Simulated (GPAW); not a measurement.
# Core-hole calculation of the Ge K edge in Mg2Ge (Fm-3m)

What does one-electron theory with a core hole give for the Ge K edge of Mg2Ge (Fm-3m)?

Main program and level: GPAW 26.7.0; X-ray absorption from dipole matrix elements to empty bands, plane-wave PAW LDA.

The database entry behind the starting cell differs from later determinations by our own check (0.1 to 0.3 % short, probably kX units), so it need not match the best structure at ambient conditions.

## 1. The starting structure

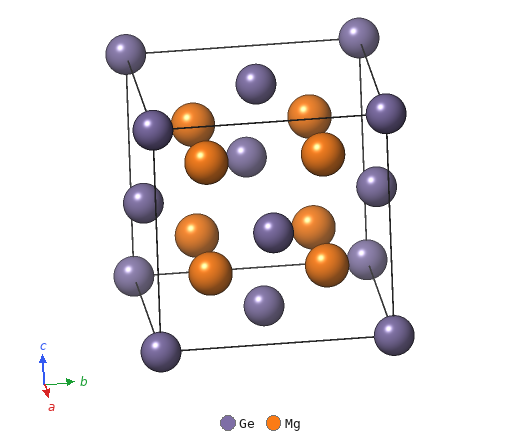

The cell as given, slightly off an axis (germanium purple, magnesium orange). This picture shows the conventional cell, with its axes. Some periodic images of atoms are drawn too.

## 2. Ground state of the crystal

The ground state comes first: it tells whether the system has a gap, which decides how the excited electron is treated.

The input, scf.py:

```python
import numpy as np
from ase import Atoms
from ase.parallel import parprint, paropen
from gpaw import GPAW, PW, FermiDirac, Mixer, MixerDif, setup_paths
from gpaw.test import gen
setup_paths.insert(0, '.')
gen('Ge', name='nch1s', xcname='LDA', corehole=(1, 0, 0), write_xml=True)
from gpaw.mpi import world
world.barrier()

atoms = Atoms('GeMg2',
    cell=[[0, 3.189, 3.189],
     [3.189, 0, 3.189],
     [3.189, 3.189, 0]],
    scaled_positions=[[0, 0, 0],
     [0.75, 0.75, 0.75],
     [0.25, 0.25, 0.25]],
    pbc=True)
atoms.calc = calc = GPAW(legacy_gpaw=True, mode=PW(430, force_complex_dtype=True), xc='LDA', setups={0: 'nch1s'},
    kpts={'size': (7, 7, 7), 'gamma': True}, occupations=FermiDirac(0.05),
    charge=0, mixer=Mixer(0.1, 5, 50), maxiter=150,
    convergence={'density': 0.0001, 'eigenstates': 1e-6}, txt='scf.txt')
energy = atoms.get_potential_energy() + calc.get_reference_energy()
ef = calc.get_fermi_level()
out = dict(energy=energy, fermi=ef, forces=atoms.get_forces().tolist())
parprint(f'all-electron energy {energy:.4f} eV, Fermi level {ef:.4f} eV')
ev = np.array([[calc.get_eigenvalues(k, s) for k in range(len(calc.get_ibz_k_points()))] for s in range(calc.get_number_of_spins())])
out['homo'], out['lumo'], out['counts'] = ev[ev < ef].max(), ev[ev > ef].min(), sorted(set((ev < ef).sum((0, 2)).tolist()))
out['filled'] = (ev[:, 0] < ef).sum(1).tolist()
import json
with paropen('out.json', 'w') as f:
    json.dump(out, f)
```

Launch:

```sh
OMP_NUM_THREADS=1 mpirun -n 4 gpaw python scf.py
```

Numbers of over 12 decimals in the logs are rounded to 6 here.

The log of the run:

```text
Input parameters:
  convergence: {density: 0.0001,
                eigenstates: 1e-06}
  kpts: {gamma: True,
         size: (7, 7, 7)}
  maxiter: 150
  mixer: {backend: pulay,
          beta: 0.1,
          method: separate,
          nmaxold: 5,
          weight: 50}
  mode: {ecut: 430.0,
         force_complex_dtype: True,
         name: pw}
  occupations: {fixmagmom: False,
                name: fermi-dirac,
                width: 0.05}
  setups: {0: nch1s}

Initialize ...

[... PAW data sets ...]

Reference energy: -67872.277751  # eV

Spin-paired calculation

[... convergence settings ...]
Symmetries present (total): 48
  [... symmetry matrices ...]

343 k-points: 7 x 7 x 7 Monkhorst-Pack grid
20 k-points in the irreducible part of the Brillouin zone
       k-points in crystal coordinates                weights
   0:     0.00000000    0.00000000    0.00000000          1/343
   1:     0.14285714    0.14285714    0.00000000          6/343
   2:     0.14285714    0.14285714    0.14285714          8/343
   3:     0.28571429    0.14285714    0.14285714         12/343
   4:     0.28571429    0.28571429    0.00000000          6/343
   5:     0.28571429    0.28571429    0.14285714         24/343
   6:     0.28571429    0.28571429    0.28571429          8/343
   7:     0.42857143   -0.28571429   -0.28571429         12/343
   8:     0.42857143    0.28571429   -0.42857143         48/343
   9:     0.42857143    0.28571429   -0.28571429         24/343
          ...
  19:     0.42857143    0.42857143    0.42857143          8/343

Wave functions: Plane wave expansion
  Cutoff energy: 430.000 eV
  Number of coefficients (min, max): 1298, 1363
  Pulay-stress correction: 0.000000 eV/Ang^3 (de/decut=0.000000)
  Using FFTW library
  Wavefunction extrapolation:
    Improved wavefunction reuse through dual PAW basis

Occupation numbers: Fermi-Dirac:
  width: 0.0500  # eV

Eigensolver
   Davidson(niter=2)

Densities:
  Coarse grid: 24*24*24 grid
  Fine grid: 48*48*48 grid
  Total Charge: 0.000000

Density mixing:
  Method: separate
  Backend: pulay
  Linear mixing parameter: 0.1
  old densities: 5
  Width of damping distribution: 1.1
  Damping of long wavelength oscillations: 50

[... Hamiltonian set-up ...]
Number of atoms: 3
Number of atomic orbitals: 20
Number of bands in calculation: 19
Number of valence electrons: 24
Bands to converge: occupied

... initialized

Initializing position-dependent things.

Density initialized from atomic densities
Creating initial wave functions:
  19 bands from LCAO basis set

                      Mg

            Mg

       Ge

Atomic positions and initial magnetic moments

Positions:
   0 Ge     0.000000    0.000000    0.000000    ( 0.0000,  0.0000,  0.0000)
   1 Mg     4.783500    4.783500    4.783500    ( 0.0000,  0.0000,  0.0000)
   2 Mg     1.594500    1.594500    1.594500    ( 0.0000,  0.0000,  0.0000)

Unit cell:
           periodic     x           y           z      points  spacing
  1. axis:    yes    0.000000    3.189000    3.189000    24     0.1534
  2. axis:    yes    3.189000    0.000000    3.189000    24     0.1534
  3. axis:    yes    3.189000    3.189000    0.000000    24     0.1534

  Lengths:   4.509927   4.509927   4.509927
  Angles:   60.000000  60.000000  60.000000

Effective grid spacing dv^(1/3) = 0.1674

iter:   1   -10.224395
iter:   2   -10.085480   -1.16  -1.14
iter:   3    -9.823102   -1.39  -1.22
iter:   4    -9.822055   -2.31  -1.62
iter:   5    -9.816100c  -3.05  -1.85
iter:   6    -9.815730c  -3.95  -2.84
iter:   7    -9.815606c  -4.95  -3.17
iter:   8    -9.815548c  -5.72  -3.55
iter:   9    -9.815550c  -6.84c -3.93
iter:  10    -9.815550c  -7.25c -4.36c

Converged after 10 iterations.

Dipole moment: (-0.000000, -0.000000, -0.000000) |e|*Ang

Energy contributions relative to reference atoms: (reference = -67872.277751)

Kinetic:        +10.583200
Potential:       -6.397323
External:        +0.000000
XC:             -13.854538
Entropy (-ST):   -0.000863
Local:           -0.146458
SIC:             +0.000000
--------------------------
Free energy:     -9.815981
Extrapolated:    -9.815550

Showing only first 2 kpts
 Kpt  Band  Eigenvalues  Occupancy
  0    10      4.32644    1.80599
  0    11      4.32644    1.80599
  0    12      5.25659    0.00000
  0    13      7.11420    0.00000

  1    10      3.69619    2.00000
  1    11      3.69619    2.00000
  1    12      6.38720    0.00000
  1    13      6.74113    0.00000

Fermi level: 4.43798

Gap: 0.259 eV
Transition (v -> c):
  (s=0, k=0, n=11, [0.00, 0.00, 0.00]) -> (s=0, k=16, n=12, [0.43, 0.43, 0.00])
Direct/indirect transitions are different
Direct gap: 0.930 eV
Transition at: (s=0, k=0, n=11, [0.00, 0.00, 0.00])

Forces in eV/Ang:
  0 Ge    0.00000    0.00000    0.00000
  1 Mg   -0.00000   -0.00000    0.00000
  2 Mg   -0.00000   -0.00000    0.00000
Scalar-relativistic atomic LDA calculation for Ge (Germanium, Z=32)
Core hole in 1s state (1s occupation: 2.0)
600 radial gridpoints.
|------------------------------------------------|
|------------------------------------------------|
[... the atom generator's iteration count ...]

Energy contributions:
-------------------------
Kinetic:    +2131.696277
XC:           -76.507741
Potential:  -4150.554705
-------------------------
Total:      -2095.366170

state      eigenvalue         ekin         rmax
-----------------------------------------------
1s^2.0 :  -401.842866   515.090131        0.031
2s^2.0 :   -50.305902    98.964053        0.176
2p^6.0 :   -44.029760    96.564637        0.141
3s^2.0 :    -6.161413    22.614711        0.543
3p^6.0 :    -4.240727    20.252387        0.543
3d^10.0:    -1.086330    14.971427        0.502
4s^2.0 :    -0.438785     2.517022        1.731
4p^2.0 :    -0.148734     1.354017        2.197
-----------------------------------------------
(units: Bohr and Hartree)

Generating PAW setup
Kinetic energy of the core from tauc = 2147.271331
Cutoffs:
rc(s)=1.900
rc(p)=1.900
rc(d)=1.900
rc(vbar)=1.710
rc(comp)=1.900
rc(nct)=1.900

Kinetic energy of the core states: 2123.954199
Charge: 0.0
Core electrons: 28.0
Valence electrons: 4.0
Pseudo-core charge: 2.362372
Shape function alpha=2.770
Pseudo-electron charge 6.607509
state    eigenvalue         norm
--------------------------------
4s(2) :    -0.438785     1.111852
*s    :     0.561215
4p(2) :    -0.148734     1.010717
*p    :     0.851266
*d    :     0.000000
--------------------------------

Diagonalizing with gridspacing h=0.050

state   all-electron     PAW
-------------------------------
4s:      -0.438785    -0.439067
4p:      -0.148734    -0.148919
*d:                    0.033272
*f:                    0.068661
-------------------------------
all-electron energy -67882.0933 eV, Fermi level 4.4380 eV
```

Wall time 6.1 s (4 MPI ranks of Intel Xeon Platinum 8488C (Sapphire Rapids), shared host); peak memory 0.17 GiB; 23 s of CPU time.

The mesh shows a gap of only 0.26 eV, so the system is treated as a metal and the core electron is put at the Fermi level (neutral cell).

## 3. Spectrum without a core hole, Ge atom 1

Without a hole the spectrum is the empty density of states of the right symmetry on the absorber, weighted by matrix elements. It needs only the small cell and serves as the baseline. The data set with a hole of occupation 0 only carries the core orbital.

The absorber has 8 Mg at 2.76 Å (cubic, site symmetry m-3m).

The input, xas.py:

```python
import numpy as np
from ase import Atoms
from ase.parallel import parprint, paropen
from gpaw import GPAW, PW, FermiDirac, Mixer, MixerDif, setup_paths
from gpaw.test import gen
setup_paths.insert(0, '.')
gen('Ge', name='nch1s', xcname='LDA', corehole=(1, 0, 0), write_xml=True)
from gpaw.mpi import world
world.barrier()

atoms = Atoms('GeMg2',
    cell=[[0, 3.189, 3.189],
     [3.189, 0, 3.189],
     [3.189, 3.189, 0]],
    scaled_positions=[[0, 0, 0],
     [0.75, 0.75, 0.75],
     [0.25, 0.25, 0.25]],
    pbc=True)
atoms.calc = calc = GPAW(legacy_gpaw=True, mode=PW(430, force_complex_dtype=True), xc='LDA', setups={0: 'nch1s'},
    kpts={'size': (9, 9, 9), 'gamma': True}, occupations=FermiDirac(0.1),
    charge=0, mixer=Mixer(0.1, 5, 50), maxiter=150,
    convergence={'density': 0.0001, 'eigenstates': 1e-6}, txt='scf.txt')
energy = atoms.get_potential_energy() + calc.get_reference_energy()
ef = calc.get_fermi_level()
out = dict(energy=energy, fermi=ef, forces=atoms.get_forces().tolist())
parprint(f'all-electron energy {energy:.4f} eV, Fermi level {ef:.4f} eV')
ev = np.array([[calc.get_eigenvalues(k, s) for k in range(len(calc.get_ibz_k_points()))] for s in range(calc.get_number_of_spins())])
out['homo'], out['lumo'], out['counts'] = ev[ev < ef].max(), ev[ev > ef].min(), sorted(set((ev < ef).sum((0, 2)).tolist()))
out['filled'] = (ev[:, 0] < ef).sum(1).tolist()

from ase.units import Ha
from gpaw.xas import dipole_matrix_elements
nb = int(calc.get_number_of_electrons() / 2) + 42
top, nb = nb, nb + 8 + nb // 12
nscf = calc.fixed_density(kpts={'size': (7, 7, 7), 'gamma': True}, nbands=nb,
    convergence={'bands': top, 'eigenstates': 5e-3}, maxiter=60, txt='nscf.txt')
cell = atoms.cell.array
ops = [cell.T @ U.T @ np.linalg.inv(cell.T) for U in nscf.wfs.kd.symmetry.op_scc]
E = np.arange(-25, 34, 0.1)
fwhm = np.interp(E, [4, 25], [1.96, 3.5])
Y, X, zero, highest = 0, 0, 1e9, 1e9
for spin in range(nscf.get_number_of_spins()):
    wfs = nscf.wfs
    mine = wfs.bd.get_slice()  # this rank's bands
    A = dipole_matrix_elements(wfs.setups[0])
    eps = np.zeros((wfs.kd.nibzkpts, nb))
    d = np.zeros((3, A.shape[1], wfs.kd.nibzkpts, nb), complex)
    for kpt in wfs.kpt_u:
        if kpt.s == spin and 0 in kpt.P_ani:
            eps[kpt.k, mine] = kpt.eps_n * Ha
            d[:, :, kpt.k, mine] = (kpt.weight * wfs.nspins / 2) ** 0.5 * np.inner(A, kpt.P_ani[0])
    world.sum(eps)
    world.sum(d)
    T = np.einsum('amkn,bmkn->abkn', d, d.conj()).real
    T = sum(np.einsum('ai,ijkn,bj->abkn', R, T, R) for R in ops) / len(ops)
    empty = eps > ef
    zero, highest = min(zero, eps[empty].min()), min(highest, eps[:, top - 1].min())
    lines = [(eps, T, empty)] if spin == 0 else lines + [(eps, T, empty)]
for eps, T, empty in lines:
    f = np.einsum('aakn->akn', T).reshape(3, -1)
    x = eps.ravel() - zero
    w = np.interp(x, E, fwhm) / 2.35482
    g = np.exp(-0.5 * ((E[:, None] - x) / w) ** 2) / (w * (2 * np.pi) ** 0.5)
    Y = Y + (f * empty.ravel()) @ g.T
    X = X + (f * ~empty.ravel()) @ g.T
out.update(E=E.round(2).tolist(), xas=Y.tolist(), xes=X.tolist(), zero=zero, valid=highest - zero, nk=len(eps), nb=nb)
for i in range(0, len(E), 10):
    parprint(f'{E[i]:7.2f}', *(f'{v:10.3e}' for v in Y[:, i]))
import json
with paropen('out.json', 'w') as f:
    json.dump(out, f)
```

Launch:

```sh
OMP_NUM_THREADS=1 mpirun -n 4 gpaw python xas.py
```

The log of the run:

```text
Input parameters:
  convergence: {density: 0.0001,
                eigenstates: 1e-06}
  kpts: {gamma: True,
         size: (9, 9, 9)}
  maxiter: 150
  mixer: {backend: pulay,
          beta: 0.1,
          method: separate,
          nmaxold: 5,
          weight: 50}
  mode: {ecut: 430.0,
         force_complex_dtype: True,
         name: pw}
  occupations: {fixmagmom: False,
                name: fermi-dirac,
[...]
*p    :     0.851266
*d    :     0.000000
--------------------------------

Diagonalizing with gridspacing h=0.050

state   all-electron     PAW
-------------------------------
4s:      -0.438785    -0.439067
4p:      -0.148734    -0.148919
*d:                    0.033272
*f:                    0.068661
-------------------------------
all-electron energy -67882.1024 eV, Fermi level 4.4413 eV
[...]
32.00  8.810e-08  8.810e-08  8.810e-08
  33.00  8.688e-08  8.688e-08  8.688e-08
[key lines of the parts left out:]
Converged after 10 iterations.
Dipole moment: (-0.000000, -0.000000, -0.000000) |e|*Ang
Free energy:     -9.827825
Fermi level: 4.44133
```

Wall time 11 s (4 MPI ranks); peak memory 0.21 GiB; 42 s of CPU time.

The Ge K spectrum, Ge atom 1, no core hole (energy from the lowest empty level; intensity scaled to a mean of 1 over the first 20 eV):

```csv
E (eV),intensity
-2.0,0.00
-0.5,0.02
1.0,0.28
2.5,0.72
4.0,1.02
5.5,1.16
7.0,1.44
8.5,0.94
10.0,0.79
11.5,0.94
13.0,1.03
14.5,1.02
16.0,1.14
17.5,1.26
19.0,1.31
20.5,1.30
22.0,0.91
23.5,0.61
25.0,0.57
26.5,0.54
28.0,0.59
29.5,0.68
```

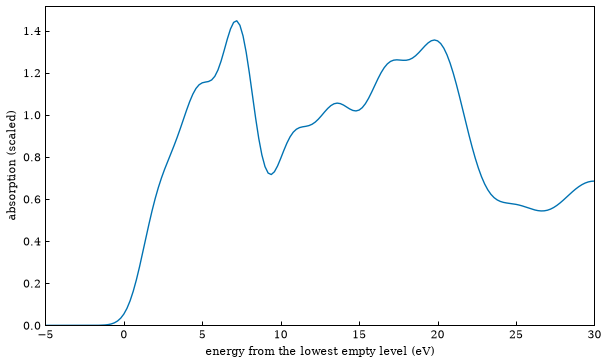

The Ge K edge, Ge atom 1, no core hole: main maxima at 7.2, 13.6 and 19.8 eV.

Main maxima below 29 eV (height): 7.2 eV (1.45), 13.6 eV (1.06) and 19.8 eV (1.36). A K edge sees empty p states on the absorber.

The same matrix elements for filled bands give the Ge K emission of Ge atom 1 (ground-state approximation; energy from the lowest empty level, largest value 1):

```csv
E (eV),emission
-24.0,0.00
-22.5,0.00
-21.0,0.00
-19.5,0.00
-18.0,0.00
-16.5,0.00
-15.0,0.00
-13.5,0.00
-12.0,0.00
-10.5,0.00
-9.0,0.00
-7.5,0.00
-6.0,0.06
-4.5,0.42
-3.0,0.74
-1.5,0.97
0.0,0.31
1.5,0.01
3.0,0.00
```

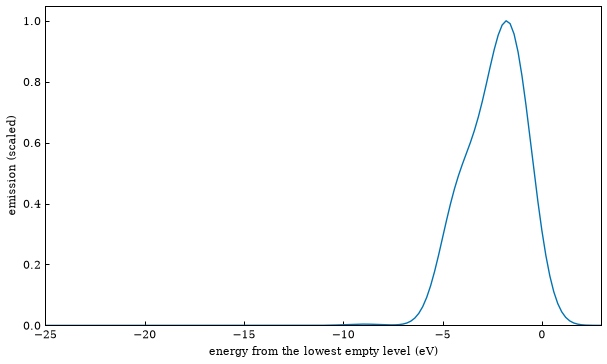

X-ray emission from the filled bands.

Emission maxima: -1.8 eV (1.00).

## 4. Supercell without a hole, the energy reference

The photon energy needs a difference of total energies, so the cell and mesh of the coming hole run are first run without a hole.

Changes to scf.py since step 2:

```diff
@@ -10,12 +10,21 @@
 
-atoms = Atoms('GeMg2',
-    cell=[[0, 3.189, 3.189],
-     [3.189, 0, 3.189],
-     [3.189, 3.189, 0]],
+atoms = Atoms('Ge4Mg8',
+    cell=[[-6.378, 0, 0],
+     [0, 0, 6.378],
+     [0, 6.378, 0]],
     scaled_positions=[[0, 0, 0],
+     [0, 0.5, 0.5],
+     [0.5, 0, 0.5],
+     [0.5, 0.5, 0],
+     [0.25, 0.75, 0.75],
+     [0.25, 0.25, 0.25],
+     [0.75, 0.75, 0.25],
+     [0.75, 0.25, 0.75],
+     [0.75, 0.25, 0.25],
      [0.75, 0.75, 0.75],
-     [0.25, 0.25, 0.25]],
+     [0.25, 0.25, 0.75],
+     [0.25, 0.75, 0.25]],
     pbc=True)
 atoms.calc = calc = GPAW(legacy_gpaw=True, mode=PW(430, force_complex_dtype=True), xc='LDA', setups={0: 'nch1s'},
-    kpts={'size': (7, 7, 7), 'gamma': True}, occupations=FermiDirac(0.05),
+    kpts={'size': (4, 4, 4), 'gamma': True}, occupations=FermiDirac(0.1),
     charge=0, mixer=Mixer(0.1, 5, 50), maxiter=150,
```

Launch:

```sh
OMP_NUM_THREADS=1 mpirun -n 4 gpaw python scf.py
```

The log of the run:

```text
Input parameters:
  convergence: {density: 0.0001,
                eigenstates: 1e-06}
  kpts: {gamma: True,
         size: (4, 4, 4)}
  maxiter: 150
  mixer: {backend: pulay,
          beta: 0.1,
          method: separate,
          nmaxold: 5,
          weight: 50}
  mode: {ecut: 430.0,
         force_complex_dtype: True,
         name: pw}
  occupations: {fixmagmom: False,
                name: fermi-dirac,
[...]
4s(2) :    -0.438785     1.111852
*s    :     0.561215
4p(2) :    -0.148734     1.010717
*p    :     0.851266
*d    :     0.000000
--------------------------------

Diagonalizing with gridspacing h=0.050

state   all-electron     PAW
-------------------------------
4s:      -0.438785    -0.439067
4p:      -0.148734    -0.148919
*d:                    0.033272
*f:                    0.068661
-------------------------------
all-electron energy -271528.3959 eV, Fermi level 4.4400 eV
[key lines of the parts left out:]
Converged after 10 iterations.
Dipole moment: (-0.000000, -0.000000, -0.000000) |e|*Ang
Free energy:    -39.298834
Fermi level: 4.43997
```

It took 16 s on 4 MPI ranks; peak memory 0.24 GiB.

Reference energy: -271528.396 eV with the cores included.

(Part 1 of 2 ends here.)

[Banner, clock and machine lines of the logs are left out without a mark of their own.]

[Logs are printed without paths, hosts, clocks, repeated set-up lines and the standing remarks that a program may print on its own settings, such as how far it seeks lower states.]

[Hosts, paths, dates, database ids (printed as entryN), source tags and the programs' standing remarks are cut or masked in the printed files.]

[Lists of maxima count a maximum above −3 eV only where it reaches 4 % of the highest in the window and stands out from its surroundings by 2 % of it (1.5 % where it reaches 55 %); shoulders and weaker maxima are passed over, and of the rest the first, up to two pre-edge ones and the few strongest are named.]
